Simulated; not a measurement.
## Electronic structure of I in real space

Input

```
crystal:
  lattice:
    - [3.659108781, -2.4108815219, 0.0]
    - [3.659108781, 2.4108815219, 0.0]
    - [0.0, 0.0, 9.8582991087]
  atoms:
    - { symbol: I, position: [0.6493, 0.3507, 0.3844] }
    - { symbol: I, position: [0.1493, 0.8507, 0.1156] }
    - { symbol: I, position: [0.3507, 0.6493, 0.6156] }
    - { symbol: I, position: [0.8507, 0.1493, 0.8844] }
hamiltonian:
  xc: pbe
  pseudopotentials: { kind: paw }
kpoints:
  mp_grid: { grid: [7, 7, 3] }
scf:
  occupations: { method: fermi_dirac, width: 0.05 }
output:
  forces: true
  stress: true
  eigenvalues: true
  write_density: true
  write_potential: true
  elf: true
  volumetric_format: npy
```

Run with:

```sh
dft run input.yaml --threads 2 --pin off --max-ram 5120MiB --backend cpu --events-out ev --progress --plain --runs-dir out
```

Below, planes, directions and counts refer to the conventional cell (a = 7.32 Å, b = 4.82 Å, c = 9.86 Å, α = 90.00°, β = 90.00°, γ = 90.00°).

Space group Cmce; not relaxed (largest force 0.7 eV/Å).

Level of theory: Kohn-Sham DFT of a periodic cell, PBE, built-in PAW.

Core electrons are frozen (PAW), and the valence fields are smoothed inside the atomic spheres.

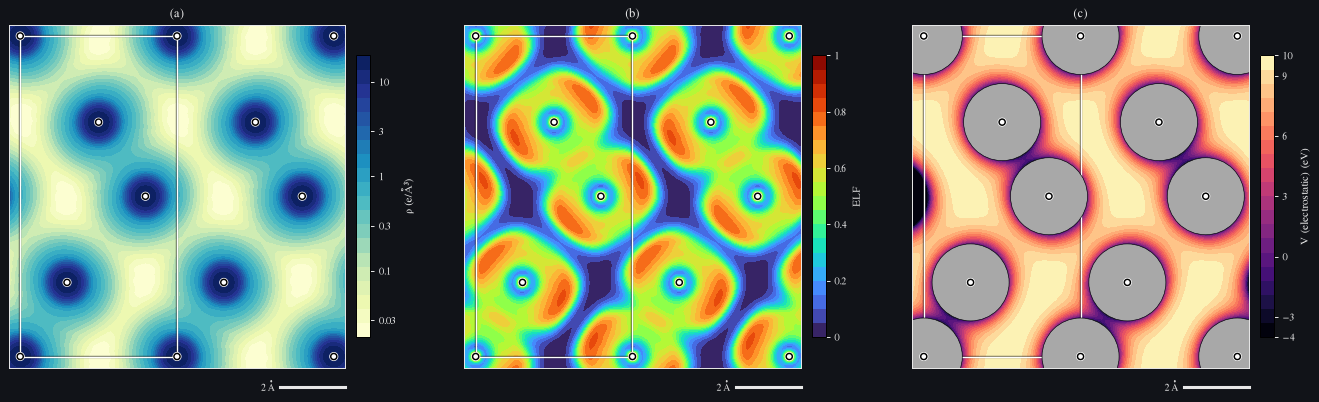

Figure 1. (a) valence pseudo-density; (b) electron localisation function; (c) electrostatic potential energy of an electron on the (100) plane of the conventional cell. Circles mark the nuclei in the plane (I). Grey discs cover the atomic cores in the potential map.

What do the fields say about this system?

Atoms in the plane: I. I–I (2.70 Å): ρ at the midpoint is about 0.51 e/Å³; the ELF peaks at about 0.65 between the atoms. Between the atoms the lowest density in this plane is 0.02 e/Å³. The ELF also peaks beside I, away from the bonds: lone-pair regions. Outside the cores the potential energy rises away from the atoms and is highest about 2.3 Å from the nearest atoms; its zero is arbitrary.

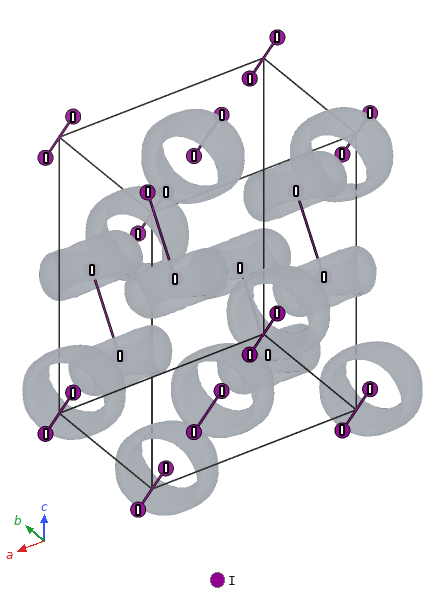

Figure 2. Isosurface of the ELF at 0.75 (grey), seen at an oblique angle. Only the valence region is drawn (cores and ρ < 0.01 e/Å³ removed). Sticks mark near contacts.

Identify the bonds, lone pairs and shells in this picture.

The surface consists of eight regions wrapped around I (the valence shell of each), counted in one cell of 8 atoms. Regions shared between cells count once.

Metal or insulator at this level of theory?

It is gapped, with a Kohn–Sham gap of 1.3 eV on the k-point mesh (the band edges may lie off the mesh, which would make the gap smaller).
